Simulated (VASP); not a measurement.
# Ta2Ge with LDA: from relaxation to properties, part 2 of 4

Wanted: the relaxed cell of Ta2Ge and its properties. The cell is invented: it takes the structure of a Materials Project entry for W2C (space group 164 there), with all of its atoms replaced by other elements, volume scaled by an estimate. It may not be a known or stable phase.

VASP 6.6.1; LDA; plane waves and PAW (Ta_pv, Ge_d); invented cell.

So far. Step 2 (Second relaxation): It ends with a largest force of 0.009 eV/Å and a pressure of -0.03 GPa.

## 3. Single point with fields (LDA)

A single point on the relaxed cell gives a clean self-consistent state, with density, ELF and potential written out.

INCAR

```
SYSTEM = Ta2Ge
PREC = Accurate
ENCUT = 410
EDIFF = 1E-06
NELM = 100
ISMEAR = 1
SIGMA = 0.2
LREAL = .FALSE.
ALGO = Normal
GGA = CA
LORBIT = 11
LWAVE = .FALSE.
LCHARG = .TRUE.
ISIF = 2
LELF = .TRUE.
LVHAR = .TRUE.
```

POSCAR

```
Ta2Ge
1.0
    4.6184170303      0.0000000000      0.0000000000
   -2.3092085151      3.9996664571      0.0000000000
    0.0000000000      0.0000000000      2.7150424222
Ta Ge
2 1
Direct
    0.3333333300      0.6666666700      0.7294796003
    0.6666666700      0.3333333300      0.2705203997
    0.0000000000      0.0000000000      0.0000000000
```

KPOINTS

```
Automatic mesh
0
Gamma
6 6 8
0 0 0
```

Potentials, in the order of the species: Ta_pv and Ge_d (LDA family, release 64).

Run with:

```sh
mpirun -np 1 vasp_std
```

What it wrote:

```text
[... set-up lines as in an earlier step ...]
 entering main loop
       N       E                     dE             d eps       ncg     rms          rms(c)
DAV:   1     0.284769292644E+03    0.28477E+03   -0.17624E+04  2184   0.295E+03
DAV:   2    -0.496549767975E+01   -0.28973E+03   -0.28458E+03  2014   0.618E+02
DAV:   3    -0.309632615836E+02   -0.25998E+02   -0.25252E+02  2326   0.132E+02
DAV:   4    -0.317661776878E+02   -0.80292E+00   -0.79758E+00  2314   0.228E+01
DAV:   5    -0.317870294234E+02   -0.20852E-01   -0.20824E-01  2582   0.363E+00    0.199E+01
DAV:   6    -0.310225510914E+02    0.76448E+00   -0.99462E-01  2316   0.788E+00    0.971E+00
DAV:   7    -0.307909717699E+02    0.23158E+00   -0.56692E-01  2396   0.648E+00    0.860E-01
DAV:   8    -0.307866992295E+02    0.42725E-02   -0.17065E-02  2402   0.115E+00    0.300E-01
DAV:   9    -0.307858295276E+02    0.86970E-03   -0.23458E-03  2440   0.635E-01    0.554E-02
DAV:  10    -0.307858118668E+02    0.17661E-04   -0.13169E-04  2618   0.131E-01    0.278E-02
DAV:  11    -0.307858117825E+02    0.84270E-07   -0.12563E-05  2542   0.503E-02    0.868E-03
DAV:  12    -0.307858115779E+02    0.20462E-06   -0.12793E-06  1634   0.121E-02
   1 F= -.30785812E+02 E0= -.30783540E+02  d E =-.681351E-02
```

The job ended after 39 s (1 MPI rank of AMD EPYC 7R43, shared host; peak memory 0.12 GiB).

From OUTCAR (step 3):

```text
  LATTYP: Found a hexagonal cell.
 ALAT       =     4.6184170303
 C/A-ratio  =     0.5878729453

The static configuration has the point symmetry D_3d.

 Found     44 irreducible k-points:

   k-points           NKPTS =     44   k-points in BZ     NKDIM =     44   number of bands    NBANDS=     22

   dimension x,y,z NGX =    32 NGY =   32 NGZ =   18
   dimension x,y,z NGXF=    64 NGYF=   64 NGZF=   36

   ENCUT  =  410.0 eV  30.13 Ry    5.49 a.u.   7.63  7.63  4.48*2*pi/ulx,y,z

   NELECT =      36.0000    total number of electrons

 E-fermi :   6.8408

 k-point     1 :       0.0000    0.0000    0.0000
  band No.  band energies     occupation
    ...
     14       2.4462      2.00000
     15       3.3968      2.00000
     16       3.9097      2.00000
     17       6.5851      2.07010
     18       6.5851      2.07010
     19       8.5663     -0.00000
     20       9.8440     -0.00000
     21       9.8440     -0.00000
     22      11.9721      0.00000

 k-point     2 :       0.1667    0.0000    0.0000
  band No.  band energies     occupation
    ...
     14       2.6543      2.00000
     15       3.3711      2.00000
     16       4.9372      2.00000
     17       6.2814      2.00056
     18       6.5361      2.05320
     19       8.9245     -0.00000
     20       9.6928     -0.00000
     21       9.8385     -0.00000
     22      11.4258      0.00000

  Total       -0.3860435     -0.3860435      0.9795770     -0.0000000      0.0000000     -0.0000000
  in kB      -12.3325627    -12.3325626     31.2936061     -0.0000000      0.0000000     -0.0000000
  external PRESSURE =       2.2094936 kB  Pullay stress =       0.0000000 kB

  energy-cutoff  :      410.00
  volume of cell :       50.15
      direct lattice vectors                 reciprocal lattice vectors
     4.618417030  0.000000000  0.000000000     0.216524405  0.125010424  0.000000000
    -2.309208515  3.999666457  0.000000000     0.000000000  0.250020848  0.000000000
     0.000000000  0.000000000  2.715042422     0.000000000  0.000000000  0.368318370

 POSITION                                       TOTAL-FORCE (eV/Angst)
 -----------------------------------------------------------------------------------
     -0.00000      2.66644      1.98057         0.000000     -0.000000     -0.044632
      2.30921      1.33322      0.73447         0.000000      0.000000      0.044632
      0.00000      0.00000      0.00000        -0.000000      0.000000      0.000000
 -----------------------------------------------------------------------------------
    total drift:                               -0.000000      0.000000     -0.000000

  FREE ENERGIE OF THE ION-ELECTRON SYSTEM (eV)
  ---------------------------------------------------
  free  energy   TOTEN  =       -30.7858115779 eV

  energy  without entropy=      -30.7789980647  energy(sigma->0) =      -30.78354041

 total charge
# of ion       s       p       d       tot
------------------------------------------
    1        0.361   6.168   2.474   9.003
    2        0.361   6.168   2.474   9.003
    3        1.163   1.215  10.073  12.451
--------------------------------------------------
tot          1.885  13.551  15.022  30.458

[... 1 part as in an earlier step ...]

[... 7 further parts left out ...]
```

This step gave:

```
SCF cycles              : 12
irreducible k-points    : 44
free energy (TOTEN)     : -30.79 eV
energy at zero smearing : -30.78 eV
Fermi energy            : 6.841 eV
pressure                : 0.2209 GPa
```

Valence electrons inside each PAW sphere by angular momentum. Sphere charges, by row:

| atom | s (e) | p (e) | d (e) | tot (e) |
| --- | --- | --- | --- | --- |
| Ta1 | 0.361 | 6.168 | 2.474 | 9.003 |
| Ta2 | 0.361 | 6.168 | 2.474 | 9.003 |
| Ge3 | 1.163 | 1.215 | 10.07 | 12.45 |

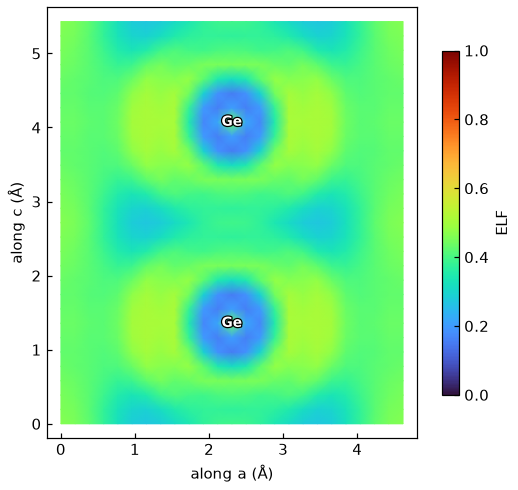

ELF in the ac plane at fractional y = 0.000, with atoms of Ge within 0.2 Å of it. It is the smooth field of the valence electrons, not physical close to the nuclei. The map starts off the cell's origin, so that atoms lie inside it.

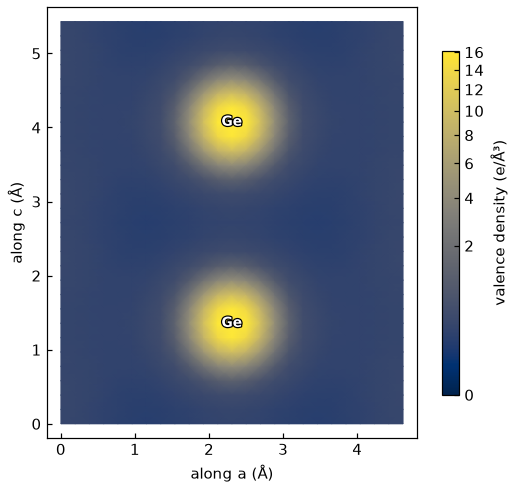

Valence density in the ac plane at fractional y = 0.000, with atoms of Ge within 0.2 Å of it. It is the smooth field of the valence electrons, not physical close to the nuclei. The map starts off the cell's origin, so that atoms lie inside it. The colour scale is stretched toward low values.

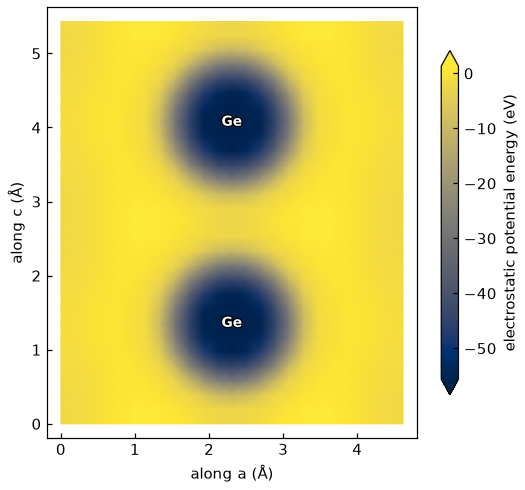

Electrostatic potential energy in the ac plane at fractional y = 0.000, with atoms of Ge within 0.2 Å of it. With pseudopotentials it is smooth inside the atoms' cores, unlike the true potential. The map starts off the cell's origin, so that atoms lie inside it.

In this run the pressure is 0.22 GPa, with stress components up to 3.13 GPa and forces up to 0.045 eV/Å, so either the cell is not fully relaxed at these settings or the loop stopped before the stress settled.

## 4. Bands along the symmetry lines (LDA)

Levels along the symmetry lines show where the bands peak and cross; KPOINTS_OPT computes them in the converged potential.

INCAR, as its differences from that of step 3:

```diff
@@ -12,5 +12,2 @@
 LWAVE = .FALSE.
-LCHARG = .TRUE.
-ISIF = 2
-LELF = .TRUE.
-LVHAR = .TRUE.
+LCHARG = .FALSE.
```

POSCAR is that of step 3.

KPOINTS is that of step 3.

KPOINTS_OPT

```
Line mode
16
Line-mode
Reciprocal
  0.00000000   0.00000000   0.00000000 GAMMA
  0.50000000   0.00000000   0.00000000 M

  0.50000000   0.00000000   0.00000000 M
  0.33333333   0.33333333   0.00000000 K

  0.33333333   0.33333333   0.00000000 K
  0.00000000   0.00000000   0.00000000 GAMMA

  0.00000000   0.00000000   0.00000000 GAMMA
  0.00000000   0.00000000   0.50000000 A

  0.00000000   0.00000000   0.50000000 A
  0.50000000   0.00000000   0.50000000 L

  0.50000000   0.00000000   0.50000000 L
  0.33333333   0.33333333   0.50000000 H

  0.33333333   0.33333333   0.50000000 H
  0.00000000   0.00000000   0.50000000 A

  0.50000000   0.00000000   0.50000000 L
  0.50000000   0.00000000   0.00000000 M

  0.33333333   0.33333333   0.00000000 K
  0.33333333   0.33333333   0.50000000 H
```

Run with:

```sh
mpirun -np 1 vasp_std
```

What it wrote:

```text
[... set-up lines as in an earlier step ...]
 entering main loop
       N       E                     dE             d eps       ncg     rms          rms(c)
[... 12 cycles as in an earlier step ...]
   1 F= -.30785812E+02 E0= -.30783540E+02  d E =-.681351E-02
 Start KPOINTS_OPT (optional k-point list driver)
k-point batch [1-44\144]
       N       E                     dE             ncg
DAV:   1    -0.584709703331E+04   -0.27309E+05     2210
DAV:   2    -0.189085291413E+05   -0.13061E+05     2014
DAV:   3    -0.201081824903E+05   -0.11997E+04     2302
DAV:   4    -0.201483921564E+05   -0.40210E+02     2422
DAV:   5    -0.201495017749E+05   -0.11096E+01     2528
DAV:   6    -0.201495261466E+05   -0.24372E-01     2504
DAV:   7    -0.201495267668E+05   -0.62016E-03     2640
DAV:   8    -0.201495267830E+05   -0.16235E-04     2362
DAV:   9    -0.201495267835E+05   -0.54559E-06     1628
[...]
k-point batch [133-144\144]
       N       E                     dE             ncg
DAV:   1     0.347800526471E+05   -0.15528E+05      596
DAV:   2     0.313160714087E+05   -0.34640E+04      546
DAV:   3     0.310091052110E+05   -0.30697E+03      618
DAV:   4     0.309982251757E+05   -0.10880E+02      636
DAV:   5     0.309978287086E+05   -0.39647E+00      718
DAV:   6     0.309978223352E+05   -0.63734E-02      642
DAV:   7     0.309978221552E+05   -0.18003E-03      730
DAV:   8     0.309978221501E+05   -0.51593E-05      628
DAV:   9     0.309978221499E+05   -0.15034E-06      462
```

The job ended after 2.3 min (1 MPI rank; peak memory 0.14 GiB).

From OUTCAR (step 4):

```text
The static configuration has the point symmetry D_3d.

 Found     44 irreducible k-points:

   NELECT =      36.0000    total number of electrons

 E-fermi :   6.8408

[... 20 parts as in an earlier step ...]
```

Spin-orbit coupling is off here; with elements this heavy it splits and shifts levels by tenths of an eV or more.

Electronic bands along the path, in eV, zero at the Fermi level; # counts the bands kept:

| point | #4 | #5 | #6 | #7 | #8 | #9 |
| --- | --- | --- | --- | --- | --- | --- |
| Γ | -3.44 | -2.93 | -0.26 | -0.26 | 1.73 | 3.00 |
| M | -3.38 | -1.53 | -1.13 | -0.42 | 1.92 | 2.69 |
| K | -2.23 | -2.23 | -0.90 | -0.25 | -0.25 | 2.37 |
| Γ | -3.44 | -2.93 | -0.26 | -0.26 | 1.73 | 3.00 |
| A | -3.68 | -3.02 | -3.02 | 2.49 | 2.49 | 2.89 |
| L | -2.69 | -1.96 | -1.70 | 0.12 | 0.48 | 0.53 |
| H | -4.10 | -0.96 | -0.95 | 0.42 | 0.42 | 1.62 |
| A | -3.68 | -3.02 | -3.02 | 2.49 | 2.49 | 2.89 |
| jump to L | -2.69 | -1.96 | -1.70 | 0.12 | 0.48 | 0.53 |
| M | -3.38 | -1.53 | -1.13 | -0.42 | 1.92 | 2.69 |
| jump to K | -2.23 | -2.23 | -0.90 | -0.25 | -0.25 | 2.37 |
| H | -4.10 | -0.96 | -0.95 | 0.42 | 0.42 | 1.62 |

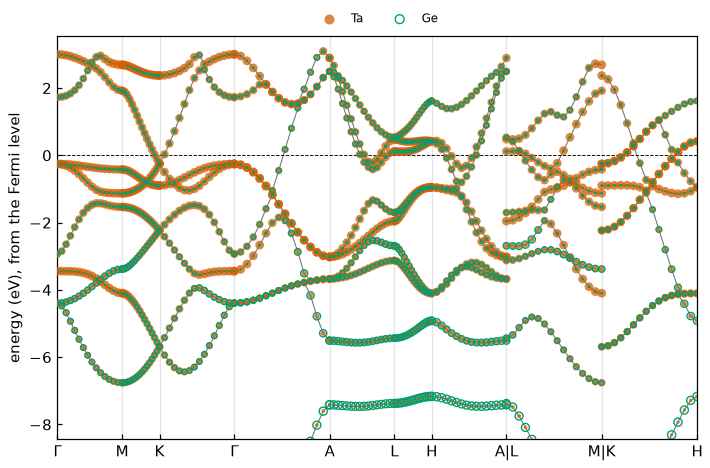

Electronic bands along the path; dots are coloured as in the legend, and their area grows with the weight.

There is no gap at this level.

## 5. Total and projected DOS (LDA)

Here the states are counted by energy and projected on the atoms. The mesh is finer than in the run before.

INCAR, as its differences from that of step 4:

```diff
@@ -5,3 +5,3 @@
 NELM = 100
-ISMEAR = 1
+ISMEAR = -5
 SIGMA = 0.2
@@ -13 +13,2 @@
 LCHARG = .FALSE.
+NEDOS = 2001
```

POSCAR is that of step 4.

KPOINTS

```
Automatic mesh
0
Gamma
8 8 12
0 0 0
```

Run with:

```sh
mpirun -np 1 vasp_std
```

What it wrote:

```text
[... set-up lines as in an earlier step ...]
 entering main loop
       N       E                     dE             d eps       ncg     rms          rms(c)
DAV:   1     0.280470260451E+03    0.28047E+03   -0.17688E+04  4788   0.294E+03
DAV:   2    -0.592339011685E+01   -0.28639E+03   -0.28147E+03  4402   0.616E+02
DAV:   3    -0.309986877953E+02   -0.25075E+02   -0.24692E+02  5044   0.130E+02
DAV:   4    -0.317689581173E+02   -0.77027E+00   -0.76653E+00  4980   0.225E+01
DAV:   5    -0.317892925279E+02   -0.20334E-01   -0.20239E-01  5662   0.357E+00    0.199E+01
DAV:   6    -0.310289734037E+02    0.76032E+00   -0.95945E-01  4978   0.782E+00    0.975E+00
DAV:   7    -0.307955967402E+02    0.23338E+00   -0.58850E-01  5260   0.648E+00    0.789E-01
DAV:   8    -0.307914556148E+02    0.41411E-02   -0.17670E-02  5158   0.118E+00    0.303E-01
DAV:   9    -0.307906209113E+02    0.83470E-03   -0.20888E-03  5214   0.594E-01    0.553E-02
DAV:  10    -0.307905908809E+02    0.30030E-04   -0.11551E-04  5630   0.129E-01    0.269E-02
DAV:  11    -0.307905897587E+02    0.11222E-05   -0.10709E-05  5504   0.451E-02    0.844E-03
DAV:  12    -0.307905940247E+02   -0.42660E-05   -0.11681E-06  3518   0.118E-02    0.135E-03
DAV:  13    -0.307905938535E+02    0.17122E-06   -0.11743E-07  3308   0.331E-03
   1 F= -.30790594E+02 E0= -.30790594E+02  d E =0.000000E+00
 -----------------------------------------------------------------------------
|                                                                             |
|           W    W    AA    RRRRR   N    N  II  N    N   GGGG   !!!           |
|           W    W   A  A   R    R  NN   N  II  NN   N  G    G  !!!           |
|           W    W  A    A  R    R  N N  N  II  N N  N  G       !!!           |
|           W WW W  AAAAAA  RRRRR   N  N N  II  N  N N  G  GGG   !            |
|           WW  WW  A    A  R   R   N   NN  II  N   NN  G    G                |
|           W    W  A    A  R    R  N    N  II  N    N   GGGG   !!!           |
|                                                                             |
|     Tetrahedron method does not include variations of the Fermi             |
|     occupations, so forces and stress will be inaccurate. We suggest        |
|     using a different smearing scheme ISMEAR = 1 or 2 for metals in         |
|     relaxations.                                                            |
|                                                                             |
 -----------------------------------------------------------------------------
```

The job ended after 99 s (1 MPI rank; peak memory 0.15 GiB).

From OUTCAR (step 5):

```text
   k-points           NKPTS =     95   k-points in BZ     NKDIM =     95   number of bands    NBANDS=     22

   NELECT =      36.0000    total number of electrons

 E-fermi :   6.8824

 k-point     1 :       0.0000    0.0000    0.0000
  band No.  band energies     occupation
    ...
     14       2.4384      2.00000
     15       3.4300      2.00000
     16       3.9326      2.00000
     17       6.5848      2.00000
     18       6.5848      2.00000
     19       8.5779      0.00000
     20       9.8561      0.00000
     21       9.8561      0.00000
     22      11.9841      0.00000

  Total       -0.1345736     -0.1345736      0.6821995     -0.0000000      0.0000000     -0.0000000
  in kB       -4.2990941     -4.2990940     21.7935744     -0.0000000      0.0000000     -0.0000000
  external PRESSURE =       4.3984621 kB  Pullay stress =       0.0000000 kB

 POSITION                                       TOTAL-FORCE (eV/Angst)
 -----------------------------------------------------------------------------------
     -0.00000      2.66644      1.98057        -0.000000      0.000000      0.015964
      2.30921      1.33322      0.73447         0.000000     -0.000000     -0.015964
      0.00000      0.00000      0.00000        -0.000000      0.000000     -0.000000
 -----------------------------------------------------------------------------------
    total drift:                               -0.000000      0.000000     -0.000000

  FREE ENERGIE OF THE ION-ELECTRON SYSTEM (eV)
  ---------------------------------------------------
  free  energy   TOTEN  =       -30.7905938535 eV

  energy  without entropy=      -30.7905938535  energy(sigma->0) =      -30.79059385

[... 6 parts as in an earlier step ...]

[... 10 further parts left out ...]
```

With tetrahedra the forces and stress of a metal are not exact derivatives of the energy.

This step gave:

```yaml
scf_cycles: 13
irreducible_k_points: 95
fermi_energy: 6.882 eV
pressure: 0.4398 GPa
dos_at_the_fermi_level: 1.291 states/eV/cell
```

The density of states has structure finer than the step of the table below, so its rows give means over 1 eV, whole bins alone (the curve runs from -12.0 to 2.23 eV). Peaks (eV: height): total -3.4: 3.27, -1.3: 4.63, -1.0: 5.47, -0.6: 4.81; Ta d -1.3: 2.52, -0.9: 3.08, -0.6: 2.54, 1.4: 1.59; Ge p -4.9: 0.259, -3.4: 0.497, -3.2: 0.425, 1.4: 0.194; Ta p -3.4: 0.107, -0.9: 0.305, -0.6: 0.319, 0.2: 0.131; Ge s -10.6: 0.706, -7.5: 0.283, -0.6: 0.0918.

States under -12.0 eV and over 2.2 eV are left out. The density of states by energy, zero at the Fermi level; means over each step; values in states/eV/cell:

| energy (eV) | total | Ta d | Ge p | Ta p | Ge s |
| --- | --- | --- | --- | --- | --- |
| -11 | 0.570 | 0.0131 | 0.00480 | 0.0135 | 0.288 |
| -10 | 0.529 | 0.0196 | 0.0147 | 0.0144 | 0.266 |
| -9 | 0.370 | 0.0203 | 0.0173 | 0.00945 | 0.178 |
| -8 | 0.446 | 0.0370 | 0.0141 | 0.00993 | 0.224 |
| -7 | 0.107 | 0.00782 | 0.00959 | 0.00266 | 0.0240 |
| -6 | 0.617 | 0.0534 | 0.0943 | 0.0192 | 0.0124 |
| -5 | 1.17 | 0.203 | 0.219 | 0.0355 | 0.0247 |
| -4 | 1.73 | 0.463 | 0.310 | 0.0738 | 0.0101 |
| -3 | 1.96 | 0.717 | 0.288 | 0.0699 | 0.0145 |
| -2 | 1.52 | 0.759 | 0.0796 | 0.0534 | 0.0189 |
| -1 | 3.83 | 2.07 | 0.122 | 0.209 | 0.0596 |
| 0 | 1.90 | 0.968 | 0.0843 | 0.109 | 0.0382 |
| 1 | 1.92 | 1.06 | 0.145 | 0.0618 | 0.0325 |

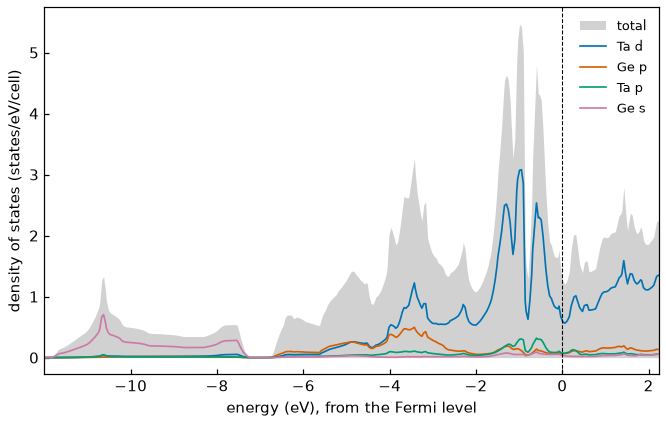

Density of states against energy.

The finer mesh and the other smearing move the Fermi level by +0.04 eV from the 6×6×8 run, a small shift, which tests the Fermi level alone. Of the states within 0.3 eV of the Fermi level, the largest shares in the PAW spheres are Ta d 49 % and Ta p 6 %. The rest lies in smaller channels or between the spheres.

(Continued in part 3 of 4.)

[Lines on the potential files, build, host, timing and source positions are cut from VASP's logs without a mark.]

[Logs are printed without paths, hosts, clocks, repeated set-up lines and the standing remarks that a program may print on its own settings, such as how far it seeks lower states.]

[Hosts, paths, dates, database ids (printed as entryN), source tags and the programs' standing remarks are cut or masked in the printed files.]

[A measured line is paired with the nearest computed mode of its activity, which favours agreement.]

[In band tables of VASP the shares of atoms and orbitals are scaled to a sum of 1 inside the atoms' spheres.]
